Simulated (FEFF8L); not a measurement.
# FeAs: extended fine structure at the As K edge

Westerveldite (FeAs), orthorhombic, space group Pnma (No. 62); a = 5.439 Å, b = 3.373 Å and c = 6.028 Å. The EXAFS of the As atoms was computed with FEFF from the structure: scattering paths within 4.9 Å, amplitude factor 1. Left: the oscillations, weighted by k². Right: the size of their Fourier transform over k from 3 to 14.5 1/Å. Ticks at the foot mark the neighbours' distances.

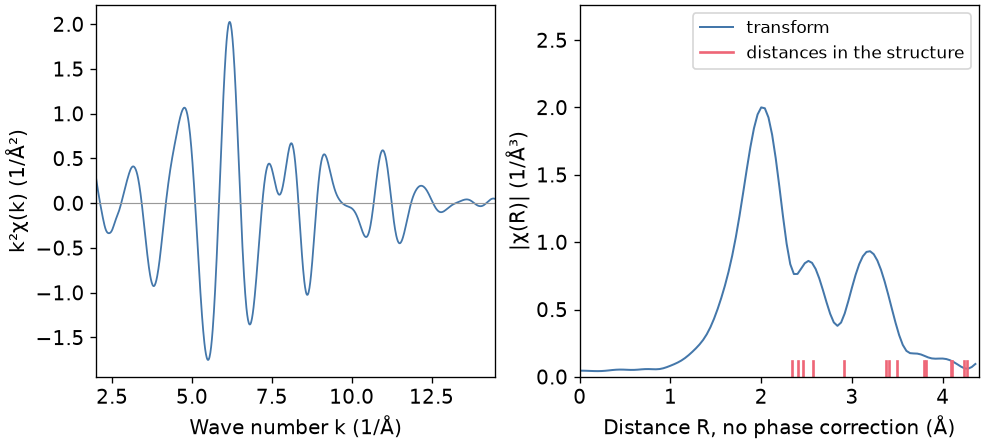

The transform's highest peak stands at 2.02 Å, 0.43 Å short of the nearest shell (one Fe at 2.34 Å, two Fe at 2.40 Å, two Fe at 2.46 Å and one Fe at 2.57 Å): without a phase correction peaks appear at too small a distance. Farther out follow two As at 2.92 Å, two As at 3.37 Å and two As at 3.41 Å. The damping is that of 300 K in a Debye model with an assumed Debye temperature of 350 K. As all pairs share one Debye temperature, stiff bonds come out too soft and soft ones too stiff.

The run (FEFF8L, EXAFS paths, FeAs, core hole full) took 19 s on 1 thread of AMD EPYC 7R43 (Zen 3), shared host.
